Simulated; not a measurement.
# CsPbBr₃: electron bands

CsPbBr₃ (space group Pm3̄m, No. 221), a = 5.870 Å. The bands below were taken from an RPBE calculation by the program (a plane-wave cutoff of 420 eV and 4 × 4 × 4 k-points). Zero is the top of the valence band.

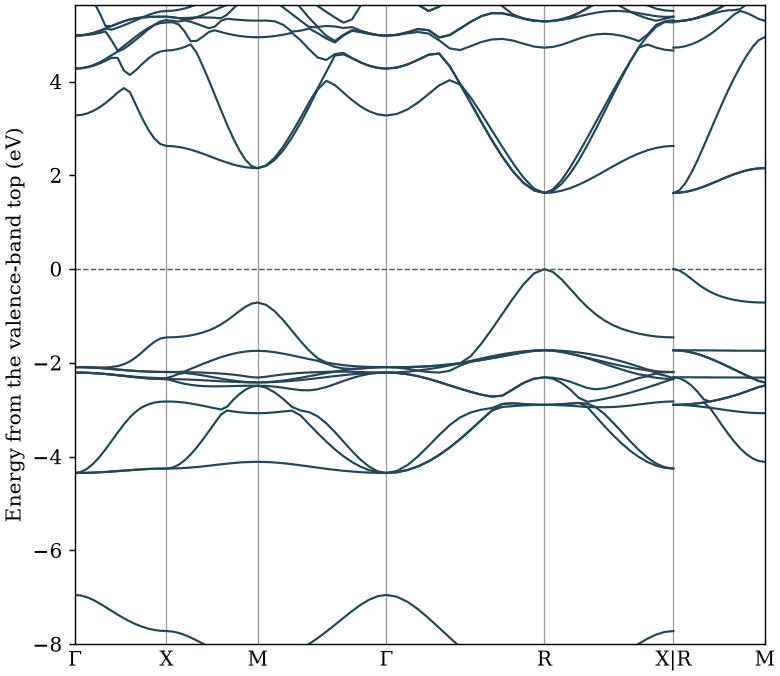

Both band edges lie at R on this path. The gap is 1.62 eV and direct on this path, to within 0.01 eV. The top valence bands (9 of them) reach down to −4.3 eV. Gaps from RPBE tend to fall short of measured ones, often by a third or more. Spin–orbit coupling is left out; with Pb in the crystal it would split and shift some of these bands, gaps included.

Run time: 17 s on 2 threads of Arm Neoverse V2, shared host (SCF, bands and DOS, RPBE, CsPbBr3, 5 atoms, k-mesh 4×4×4, cutoff 420 eV, dense mesh 8×8×8).
